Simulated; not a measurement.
**MgRh: single-point calculation**

MgRh (Pm-3m, 2 atoms in the cell), computed with DFT LDA, scalar-relativistic, plane waves, PAW, no spin polarisation.

The structure derives from an entry of the Crystallography Open Database. It belongs to a series of runs on one base structure; here: volume × 0.98, shape and atoms relaxed. Figures and captions count atoms from 1; the log counts them from 0 in places.

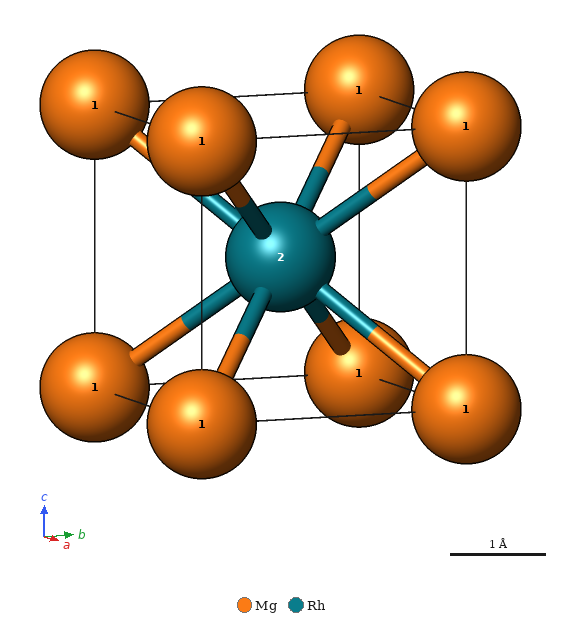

**Figure 1.** The structure (ball-and-stick view of the cell of the calculation, seen slightly off an axis; atoms are numbered from 1 in the order of the input). An atom can appear more than once, as a periodic image. Near neighbours in the periodic cell (some may lie outside the picture): Mg has 8 Rh at 2.62 Å; Rh has 8 Mg at 2.62 Å.

Input file:
```yaml
crystal:
  lattice:
    - [3.0292361119, 0.0, 0.0]
    - [0.0, 3.0292361119, 0.0]
    - [0.0, 0.0, 3.0292361119]
  atoms:
    - { symbol: Mg, position: [0.0, 0.0, 0.0] }
    - { symbol: Rh, position: [0.5, 0.5, 0.5] }
basis:
  ecutwfc: 420
kpoints:
  mp_grid: { grid: [14, 14, 14] }
hamiltonian:
  xc: lda
scf:
  occupations: { method: fermi_dirac, width: 0.15 }
output:
  forces: true
  stress: true
  eigenvalues: true
```

Launch command:
```bash
dft run input.yaml --threads 1 --pin off --max-ram 3072MiB --backend cpu --events-out ev --progress --plain --runs-dir out
```

Output:
```
Engine: dft, aarch64-unknown-linux-gnu
Pseudopotentials: kind: paw
Pseudopotential: Mg, paw, valence charge 10, recommended cutoff 420 eV (normal), Mg.paw
Pseudopotential: Rh, paw, valence charge 17, recommended cutoff 420 eV (normal), Rh.paw
Functional definition: SPW92
  exchange = slater_x
  correlation = pw_c
Crystal: 2 atoms, lattice volume = 27.797 Å³
Basis set: ecut = 420 eV, 515 PW (Γ)
Bands: 18, of which v1, the nominal top of the filled ones, is band 14 counted from 1 (13 counted from 0)
Symmetry: 48 space group operations
Space group: Pm-3m (ITA 221), of the structure as read, at distance tolerance 3.0e-5 Å
k-points: 120 of 2744
Non-local potential: Mg, projectors of the file, l = 0: 3, l = 1: 2, l = 2: 1
Non-local potential: Rh, projectors of the file, l = 0: 3, l = 1: 2, l = 2: 2, l = 3: 1
PAW form: soft (Blöchl's): semilocal exchange-correlation on the pseudo side does not see the compensation charge
PAW frozen core: Mg, regenerated for the run's functional, and the local potential with it (the file was generated under x = pbe(κ = 0.804, μ = 0.2195149727645171), c = pbe(β = 0.06672455060314922))
PAW frozen core: Rh, regenerated for the run's functional, and the local potential with it (the file was generated under x = pbe(κ = 0.804, μ = 0.2195149727645171), c = pbe(β = 0.06672455060314922))
PAW one-centre angular grid: Mg, 110 points (default); XC on 64 Gauss nodes
PAW one-centre angular grid: Rh, 590 points (default); XC on 64 Gauss nodes
Initial density: superposition of atomic densities (neutral atoms: chi_scale 0, normalization atom), corrected by the library's trained network
Initial wavefunctions: pseudopotential atomic-orbital guess
Functional: x = slater, c = lda
SCF iter   1: F=—  HF=-8181.131127 eV  |F-HF|=—  |Δ(HF+E_count)|=         —  Δρ=1.03e-2  dr2=1.29e-2  ethr=1.77e-3  ⟨swp⟩=4.9  Hψ=9216  notcnv=0
preconditioner: auto → none  [metal: Δε(μ)=0.031 eV  Ē_g=9.488 eV  σ=0.150 eV  W_gap=0.05  n_scr=6 (ndim 8)  ℏωp=23.4 eV  f_vac=0.000  D(μ)=1.23/eV (n_scr^D=6)  sad-step TF]
SCF iter   2: F=—  HF=-8181.125902 eV  |F-HF|=—  |Δ(HF+E_count)|=   5.23e-3  Δρ=5.09e-3  dr2=3.71e-3  ethr=4.79e-5  ⟨swp⟩=2.1  Hψ=4479  notcnv=0
SCF iter   3: F=—  HF=-8181.124768 eV  |F-HF|=—  |Δ(HF+E_count)|=   1.13e-3  Δρ=7.25e-4  dr2=3.83e-5  ethr=1.37e-5  ⟨swp⟩=2.0  Hψ=3119  notcnv=0
SCF iter   4: F=—  HF=-8181.124770 eV  |F-HF|=—  |Δ(HF+E_count)|=   2.08e-6  Δρ=1.62e-4  dr2=3.04e-6  ethr=1.42e-7  ⟨swp⟩=2.8  Hψ=3700  notcnv=0
iter 5 did not close the SCF: its close was put off for the readings that it lacked (scf_convergence_deferred on its scf_iter line)
SCF iter   5: F=-8181.124770 eV  HF=-8181.124770 eV  |F-HF|=1.36e-8  |Δ(HF+E_count)|=   8.03e-7  Δρ=1.66e-5  dr2=5.77e-8  ethr=1.13e-8  ⟨swp⟩=2.4  Hψ=3282  notcnv=0
SCF iter   6: F=-8181.124771 eV  HF=-8181.124771 eV  |F-HF|=5.18e-11  |Δ(HF+E_count)|=   1.16e-8  Δρ=1.21e-6  dr2=1.44e-10  ethr=2.14e-10  ⟨swp⟩=2.0  Hψ=6777  notcnv=0
SCF 1 converged in 6 iterations: F = -8181.124771 eV  dr2 = 1.44e-10
  greatest PAW one-centre occupation: 1.001 electrons in one spin orbital (limit 2), on the Mg atom at site 0 (counted from 0), in its partial waves of l = 1
```

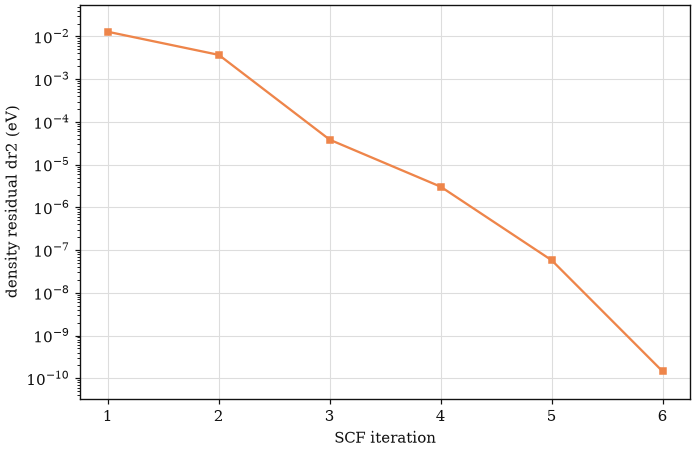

**Figure 2.** Convergence of the self-consistent field: density residual dr2 against the SCF iteration. The residual falls at every step.

```
SCF converged after 6 iterations
Free energy (F): -8181.124771 eV
Harris-Foulkes:  -8181.124771 eV  (|F-HF|=5.18e-11)
Internal energy: -8181.030344 eV  (E = F + TS)
E sigma→0 (E₀):  -8181.077557 eV
Entropy (-TS):   -0.094426 eV (-47.213 meV/atom)
Fermi energy:    14.900424 eV
--- Per-component energies (eV) ---
  E_band       = -437.998072
  E_kinetic    = 655.896492
  E_local      = -3145.649399  (includes V_loc(G=0)·N_el)
  E_nonlocal   = 459.607492
  E_hartree    = 1106.777084
  E_xc         = -251.314356
  E_vxc        = -318.108064  (∫ρ·V_xc dr)
  E_paw        = -3735.802248  (= ΣΔE_a)
  E_vpaw       = -303.299501  (= ΣTr[D̂ρ^β])
  E_aug_tail   = 0.000765  (compensation charges beyond the density's cutoff)
  E_ewald      = -3271.319136
  E_core_change = 0.772962  (= ΣΔE_core)
  E_smearing   = -0.094426  (= −TS)
  E_closure    = 0.000000  (closes the sum)
  Σ components = -8181.124771   (vs F -8181.124771, Δ=0.00e0)
--- Forces (eV/Å), atoms counted from 1 ---
  atom   1  Mg    -0.00000000    -0.00000000    -0.00000000
  atom   2  Rh    -0.00000000     0.00000000     0.00000000
  max |Σ_I F_I| component: 1.29e-29 eV/Å
--- Stress (GPa, compression-positive) ---
        2.928604      -0.000000       0.000000
       -0.000000       2.928604       0.000000
       -0.000000       0.000000       2.928604
  P = ⅓ Tr σ = 2.9286 GPa (29.286 kbar)
--- Band table (eV; the first three rows and the last of 120) ---
  k-point 0: bands = ["-62.3471", "-58.2991", "-30.2955", "-30.2955", "-30.2955", "-25.7170", "-25.7170", "-25.7170", "7.5159", "11.6172", "11.6172", "14.6384", "14.6384", "14.6384", "23.4901", "23.4901", "23.4901", "26.7844"]
  k-point 1: bands = ["-62.3467", "-58.2990", "-30.3014", "-30.2948", "-30.2948", "-25.7191", "-25.7171", "-25.7171", "7.6119", "11.6419", "11.6656", "14.5699", "14.5699", "14.6462", "22.8083", "23.6312", "23.6312", "26.6371"]
  k-point 2: bands = ["-62.3455", "-58.2988", "-30.3177", "-30.2930", "-30.2930", "-25.7247", "-25.7175", "-25.7175", "7.8938", "11.7124", "11.8007", "14.3861", "14.3861", "14.6682", "21.4746", "24.0294", "24.0294", "26.2397"]
  k-point 119: bands = ["-62.3224", "-58.2928", "-30.3884", "-30.3884", "-30.3884", "-25.7511", "-25.7511", "-25.7511", "11.4590", "11.4590", "11.4590", "15.6704", "15.6704", "19.5670", "19.5670", "19.5670", "22.7167", "24.6023"]
```

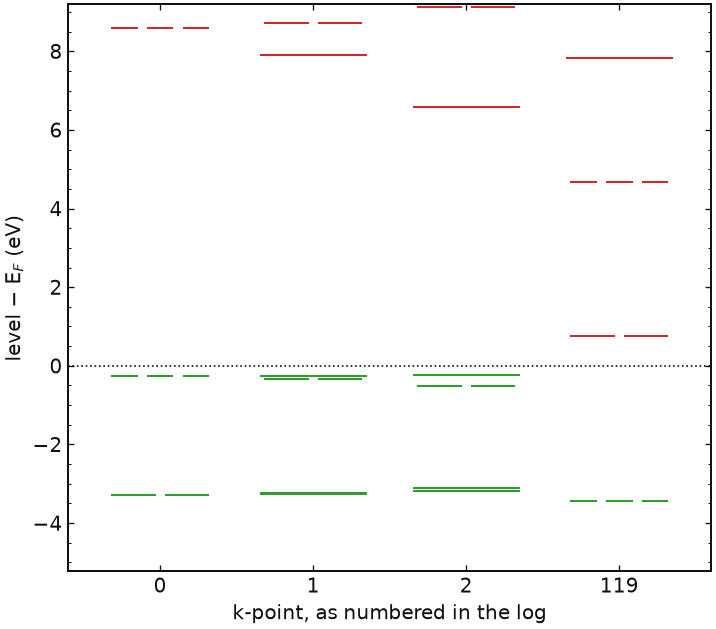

**Figure 3.** Kohn–Sham levels near the Fermi level (dotted) at the few k-points that the log prints; levels within 0.02 eV of each other stand side by side. The system is metallic on the full mesh.

Summary:

- outcome: converged
- space group (tolerance 0.01 Å): Pm-3m (221)
- electrons treated: 27
- free energy: −8181.1248 eV
- Fermi energy: 14.900 eV
- gap on the k-point mesh: none (metallic)
- pressure: 2.93 GPa
- largest force (length of the vector): under 0.001 eV/Å
- hardware: 1 thread of Arm Neoverse V1, 24 GiB of memory available, shared host
- wall time: 3.1 s
- peak memory: 0.32 GiB

Remarks:

Results for this metal are sensitive to the k-point mesh.
